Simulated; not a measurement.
# Atoms in CsFe₂As₂

CsFe₂As₂ (space group I4/mmm, No. 139), with a = 3.665 Å and c = 14.949 Å. The picture shows the structure after relaxing cell and atoms with LDA.

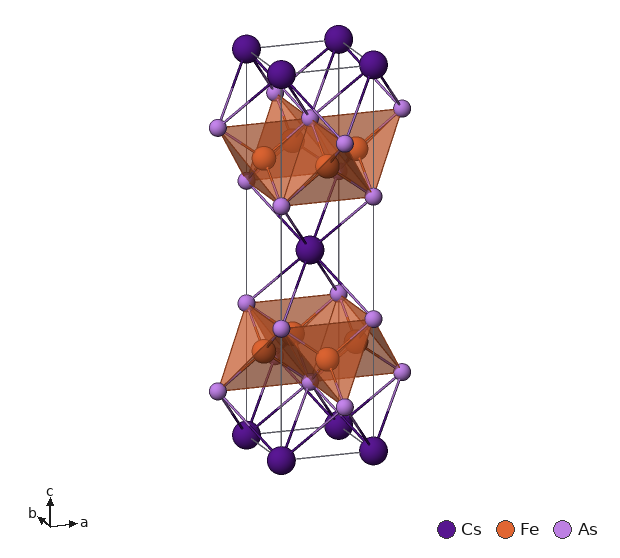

The Fe atoms sit inside the shaded polyhedra. The frame is the conventional cell. Atoms beyond the cell are drawn where they complete the neighbours of those inside.

Each Cs has eight As neighbours, 3.51 Å away. Each Fe has four As neighbours, 2.29 Å away, at the corners of a tetrahedron. The FeAs₄ tetrahedra share edges and corners with one another. Each As is bound to four Cs and four Fe. Taken together, the bonds run through the whole crystal in three dimensions.

The conventional cell holds 2 formula units in 200.8 Å³, which makes a density of 6.52 g/cm³.

Run time: 8.9 min on 4 threads of Arm Neoverse V1, shared host (cell relaxation, LDA, spin-polarised, CsFe2As2, 5 atoms, k-mesh 10×10×10, cutoff 1224.5 eV).
